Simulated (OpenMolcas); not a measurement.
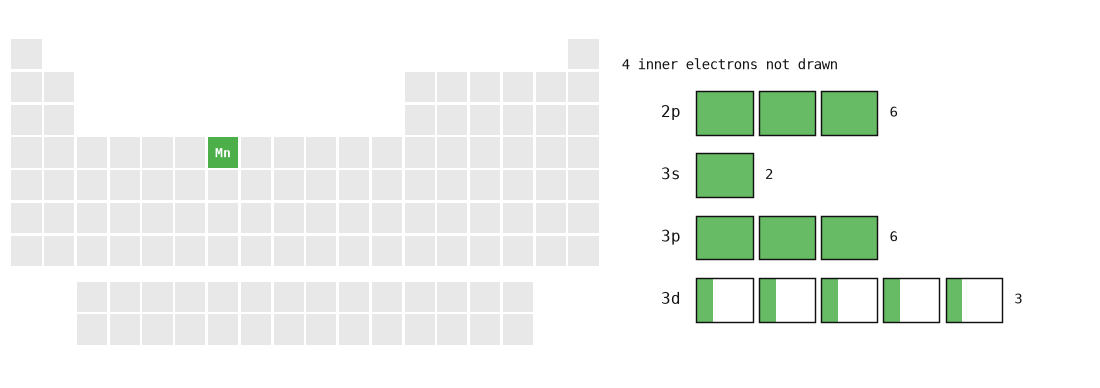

*Left, the place of manganese in the periodic table; right, the outer shells of the leading configuration of the lowest level: a box for each of the 2l + 1 orbitals, shaded by the share of the shell that is filled, with the electron count at the right.*

## Run report: Mn⁴⁺, multiconfigurational calculation (part 1 of 2)

- system: Mn⁴⁺, among 4 point charges of −0.75 e at 2.07 Å, tetrahedron (Td), whose field is part of the energies.
- method: state-averaged CASSCF, active space 3 electrons in the shell 3d, basis ANO-RCC-VDZP, DKH2 scalar Hamiltonian, spin-orbit coupling by RASSI with atomic mean-field integrals (OpenMolcas)

**Input file**
```
&GATEWAY
Coord
1

Mn 0.0 0.0 0.0
Basis=ANO-RCC-VDZP
Group=NoSym
NoMove
AngMom=0.0 0.0 0.0
AMFI
XField
4 Angstrom 0
1.195115 1.195115 1.195115 -0.750000
1.195115 -1.195115 -1.195115 -0.750000
-1.195115 1.195115 -1.195115 -0.750000
-1.195115 -1.195115 1.195115 -0.750000
&SEWARD
&RASSCF
FileOrb=start.orb
Symmetry=1
Spin=4
nActEl=3 0 0
Inactive=9
Ras2=5
CIRoot=10 10 1
SDav=10
CIMx=300
Iter=120 100
PrWF=0.3
OrbListing=Nothing
MaxOrb=0
>>> COPY $Project.JobIph JOB001
&RASSCF
FileOrb=start.orb
Symmetry=1
Spin=2
nActEl=3 0 0
Inactive=9
Ras2=5
CIRoot=40 40 1
SDav=40
CIMx=300
Iter=120 100
PrWF=0.3
OrbListing=Nothing
MaxOrb=0
>>> COPY $Project.JobIph JOB002
&RASSI
NrOfJobIphs=2 10 40
1 2 3 4 5 6 7 8 9 10
1 2 3 4 5 6 7 8 9 10 11 12 13 14 15 16 17 18 19 20 21 22 23 24 25 26 27
28 29 30 31 32 33 34 35 36 37 38 39 40
IphNames
JOB001
JOB002
EJob
SpinOrbit
DIPRint=1.0
SOCoupling=1000.0
Subsets=2
Property=9
'ANGMOM' 1 'ANGMOM' 2 'ANGMOM' 3 'MLTPL  1' 1 'MLTPL  1' 2 'MLTPL  1' 3
'AMFI' 1 'AMFI' 2 'AMFI' 3
SOProperty=3
'ANGMOM' 1 'ANGMOM' 2 'ANGMOM' 3
```

The file start.orb holds starting orbitals from an earlier step. A driver script formed the levels outside the program, from RASSI's spin-orbit matrix and the active-space energies, averaged over the components of each term or state.

Run as:
```bash
OMP_NUM_THREADS=1 MOLCAS_MEM=1689 MOLCAS_PROJECT=a pymolcas a.inp > a.log  # once for each step of the input, in one work folder
```

**The program's output (extracts)**
```
--- SEWARD ---
Basis set label: MN.ANO-RCC...5S4P2D1F.

      Electronic valence basis set:
      ------------------
      Associated Effective Charge  25.000000 au
      Associated Actual Charge     25.000000 au
      Nuclear Model: Point charge

      Shell  nPrim  nBasis  Cartesian Spherical Contaminant
         s      21       5        X
         p      15       4        X
         d      10       2                 X
         f       6       1                 X
                  Relativistic Douglas-Kroll-Hess integrals:
                    - DKH order of Hamiltonian: 2
                    - DKH order of Properties : 0
                  Atomic mean-field integrals
--- RASSCF ---
Wave function specifications:
      -----------------------------

      Number of closed shell electrons          18
      Number of electrons in active shells       3
      Max number of holes in RAS1 space          0
      Max nr of electrons in RAS3 space          0
      Number of inactive orbitals                9
      Number of active orbitals                  5
      Number of secondary orbitals              20
      Spin quantum number                      1.5
      State symmetry                             1
Orbital specifications:
      -----------------------

      Symmetry species                           1
                                                 a
      Frozen orbitals                            0
      Inactive orbitals                          9
      Active orbitals                            5
      RAS1 orbitals                              0
      RAS2 orbitals                              5
      RAS3 orbitals                              0
      Secondary orbitals                        20
      Deleted orbitals                           0
      Number of basis functions                 34
      Number of CSFs                            10
      Number of root(s) required                10
      Iter CI   SX   CI       RASSCF       Energy    max ROT     max BLB   max BLB  Level Ln srch  Step   QN
          iter iter root      energy       change     param      element    value   shift minimum  type update
 Nr of preliminary CI iterations:   1
      Total energies have been shifted. Add                -1000.00 au
        1   1    7    0  -156.18082252    0.00E+00  -2.31E-01*   8  21 1 -5.89E-01*  0.00   0.00    SX    NO
        2   1    5    0  -156.57791328   -3.97E-01*  3.57E-02    7  20 1  2.07E-01*  0.00   0.00    SX    NO
        3   1    5    0  -156.59082300   -1.29E-02*  2.34E-02    9  22 1 -4.12E-02*  0.00   0.00    SX    NO
        4   1    5    0  -156.59254857   -1.73E-03* -9.67E-03    9  22 1  2.14E-02*  0.00   0.00    SX    NO
        5   1    5    0  -156.59286030   -3.12E-04* -2.97E-03    9  22 1 -9.02E-03*  0.00   0.69    QN   YES
        6   1    4    0  -156.59293764   -7.73E-05* -6.75E-05    8  21 1 -1.15E-04*  0.00   1.02    QN   YES
        7   1    3    0  -156.59293767   -2.93E-08*  1.71E-05   10  19 1 -1.02E-05   0.00   0.96    QN   YES
        8   1    3    0  -156.59293767   -4.62E-10   3.68E-06   10  19 1  2.88E-06   0.00   0.80    QN   YES
      Convergence after  8 iterations
        9   1    3    0  -156.59293767   -4.27E-11   3.68E-06    9  10 1  7.67E-07   0.00   0.80    QN   YES
      Natural orbitals and occupation numbers for root  1
      sym 1:   0.050969   0.949031   0.949031   0.050969   1.000000
      Natural orbitals and occupation numbers for root  2
      sym 1:   0.945518   0.054482   1.000000   0.054482   0.945518
      Natural orbitals and occupation numbers for root  3
      sym 1:   0.075818   0.075818   1.000000   0.924182   0.924182
::    RASSCF root number  1 Total energy:  -1156.62125764
::    RASSCF root number  2 Total energy:  -1156.62125764
::    RASSCF root number  3 Total energy:  -1156.62125764
::    RASSCF root number  4 Total energy:  -1156.61996190
::    RASSCF root number  5 Total energy:  -1156.61996190
::    RASSCF root number  6 Total energy:  -1156.61996190
::    RASSCF root number  7 Total energy:  -1156.61834474
::    RASSCF root number  8 Total energy:  -1156.52912446
::    RASSCF root number  9 Total energy:  -1156.52912446
::    RASSCF root number 10 Total energy:  -1156.52912446
--- RASSCF ---
Wave function specifications:
      -----------------------------

      Number of closed shell electrons          18
      Number of electrons in active shells       3
      Max number of holes in RAS1 space          0
      Max nr of electrons in RAS3 space          0
      Number of inactive orbitals                9
      Number of active orbitals                  5
      Number of secondary orbitals              20
      Spin quantum number                      0.5
      State symmetry                             1
Orbital specifications:
      -----------------------

      Symmetry species                           1
                                                 a
      Frozen orbitals                            0
      Inactive orbitals                          9
      Active orbitals                            5
      RAS1 orbitals                              0
      RAS2 orbitals                              5
      RAS3 orbitals                              0
      Secondary orbitals                        20
      Deleted orbitals                           0
      Number of basis functions                 34
      Number of CSFs                            40
      Number of root(s) required                40
      Iter CI   SX   CI       RASSCF       Energy    max ROT     max BLB   max BLB  Level Ln srch  Step   QN
          iter iter root      energy       change     param      element    value   shift minimum  type update
 Nr of preliminary CI iterations:   1
      Total energies have been shifted. Add                -1000.00 au
        1   1    5    0  -156.45968732    0.00E+00  -1.45E-02   12  25 1 -1.24E-02*  0.00   0.00    SX    NO
        2   1    5    0  -156.46032815   -6.41E-04* -4.13E-03    9  20 1 -1.11E-02*  0.00   0.00    SX    NO
        3   1    4    0  -156.46039700   -6.88E-05* -1.91E-03    9  20 1  4.10E-03*  0.00   0.00    SX    NO
        4   1    4    0  -156.46040939   -1.24E-05*  8.11E-04    9  20 1 -1.81E-03*  0.00   0.00    SX    NO
        5   1    4    0  -156.46041170   -2.30E-06* -2.44E-04    9  20 1  7.76E-04*  0.00   0.70    QN   YES
        6   1    2    0  -156.46041222   -5.23E-07* -6.42E-07    9  20 1  8.01E-07   0.00   1.00    QN   YES
        7   1    2    0  -156.46041222    6.82E-13  -1.04E-07    8  10 1 -1.14E-07   0.00   0.26    QN   YES
      Convergence after  7 iterations
        8   1    2    0  -156.46041222    6.82E-13  -1.04E-07    8  10 1 -5.89E-08   0.00   0.26    QN   YES
      Natural orbitals and occupation numbers for root  1
      sym 1:   0.719034   0.513576   0.703437   0.579791   0.484163
      Natural orbitals and occupation numbers for root  2
      sym 1:   0.692458   0.561510   0.727509   0.537559   0.480965
      Natural orbitals and occupation numbers for root  3
      sym 1:   0.698061   0.517837   0.723217   0.483892   0.576994
::    RASSCF root number  1 Total energy:  -1156.52774029
::    RASSCF root number  2 Total energy:  -1156.52774029
::    RASSCF root number  3 Total energy:  -1156.52774029
::    RASSCF root number  4 Total energy:  -1156.52745531
::    RASSCF root number  5 Total energy:  -1156.52745531
::    RASSCF root number  6 Total energy:  -1156.52722663
::    RASSCF root number  7 Total energy:  -1156.52722663
::    RASSCF root number  8 Total energy:  -1156.52722663
::    RASSCF root number  9 Total energy:  -1156.52697518
::    RASSCF root number 10 Total energy:  -1156.49800177
::    RASSCF root number 11 Total energy:  -1156.49800177
::    RASSCF root number 12 Total energy:  -1156.49800177
::    RASSCF root number 13 Total energy:  -1156.49763879
::    RASSCF root number 14 Total energy:  -1156.49763879
::    RASSCF root number 15 Total energy:  -1156.49763879
::    RASSCF root number 16 Total energy:  -1156.49753319
::    RASSCF root number 17 Total energy:  -1156.49753319
::    RASSCF root number 18 Total energy:  -1156.49714980
::    RASSCF root number 19 Total energy:  -1156.49714980
::    RASSCF root number 20 Total energy:  -1156.49714980
::    RASSCF root number 21 Total energy:  -1156.49616454
::    RASSCF root number 22 Total energy:  -1156.49616454
::    RASSCF root number 23 Total energy:  -1156.49616454
::    RASSCF root number 24 Total energy:  -1156.48655778
::    RASSCF root number 25 Total energy:  -1156.48655778
::    RASSCF root number 26 Total energy:  -1156.48626781
::    RASSCF root number 27 Total energy:  -1156.48626781
::    RASSCF root number 28 Total energy:  -1156.48626781
::    RASSCF root number 29 Total energy:  -1156.40722808
::    RASSCF root number 30 Total energy:  -1156.40722808
```

(Continued in part 2.) Outcome of the run: converged.

Time and hardware: the OpenMolcas run behind this took 13 s (wall time) on one thread of Arm Neoverse V1. The host was shared, so the time is rough.
